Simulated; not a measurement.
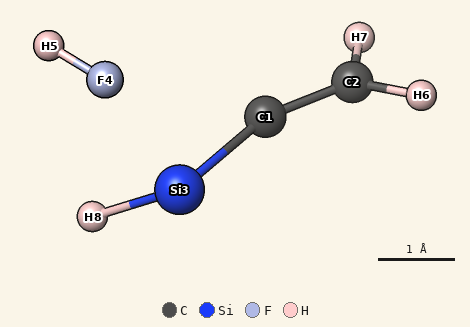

**Figure 1.** The input geometry (ball-and-stick view, seen at a tilt; atoms are numbered from 1 in the order of the input).

**Single-point calculation, with input and output: C$_{2}$H$_{4}$FSi (charge +1)**

- system: C$_{2}$H$_{4}$FSi, charge +1
- method: RKS PBE-D4/def2-TZVPP

The geometry comes from this level: PBE0-D4/def2-TZVP.

Input:
```yaml
crystal:
  periodic: [false, false, false]
  atoms:
    - {symbol: C, position_ang: [0.068306, -0.437324, -0.464687]}
    - {symbol: C, position_ang: [0.919940, -1.028920, -1.238618]}
    - {symbol: Si, position_ang: [-0.984120, -0.226500, 0.914477]}
    - {symbol: F, position_ang: [-0.073706, 1.320617, 1.780217]}
    - {symbol: H, position_ang: [-0.242169, 2.223000, 1.582457]}
    - {symbol: H, position_ang: [1.466083, -1.924806, -0.939411]}
    - {symbol: H, position_ang: [1.118046, -0.637765, -2.239081]}
    - {symbol: H, position_ang: [-2.168422, 0.575727, 0.524874]}
basis:
  gaussian: {orbitals: def2-TZVPP}
total_charge: 1
hamiltonian: {xc: pbe, dispersion: d4}
```

Machine: 2 threads of AMD EPYC, 23 GiB of memory available, shared host.

Run as:
```bash
dft run in.yaml --threads 2 --pin off --events-out ev --progress --plain --max-ram 4352MiB
```

The program's output:
```
Functional definition: PBE
  name "PBE"
  cite "Perdew, Burke & Ernzerhof, Phys. Rev. Lett. 77, 3865 (1996) doi:10.1103/PhysRevLett.77.3865"
  parent pbe
  parameter kappa = 0.804
  parameter beta = 0.06672455060314922
  exchange = pbe_x(kappa = kappa, mu = beta*pi^2/3)
  correlation = pbe_c(beta = beta)
1040 factors; their error is unknown
mean field evaluation 1: about -12685.4941 eV, gradient 1.1e2 eV
mean field evaluation 2: about -12461.3259 eV, gradient 2.3e2 eV
mean field evaluation 4: about -12702.0939 eV, gradient 6.6e1 eV
mean field evaluation 8: about -12715.8443 eV, gradient 9.1e-1 eV
mean field evaluation 16: about -12715.8209 eV, gradient 9.2e-4 eV
mean field -12715.82086017 eV, -467.2977975184 hartree, gradient 6.0e-5 eV, S^2 0.000000; 0 other end points of the search recorded, 0 dependent functions left out
reference -12715.82089907 eV, -467.2977989477 hartree; 19, 19 occupied and 172, 172 virtual orbitals, 1040 factors
Total energy: -12715.93986123 eV, -467.3021707266 hartree
```

Key numbers:

| quantity | value |
| --- | --- |
| outcome | converged |
| total energy | −12715.9399 eV |
| mean-field energy | −12715.8209 eV |
| dispersion energy | −0.1190 eV |
| SCF solution under orbital rotations | stable |
| wall time | 1.5 s (CPU time 2.7 s) |
| peak memory | 0.21 GiB |
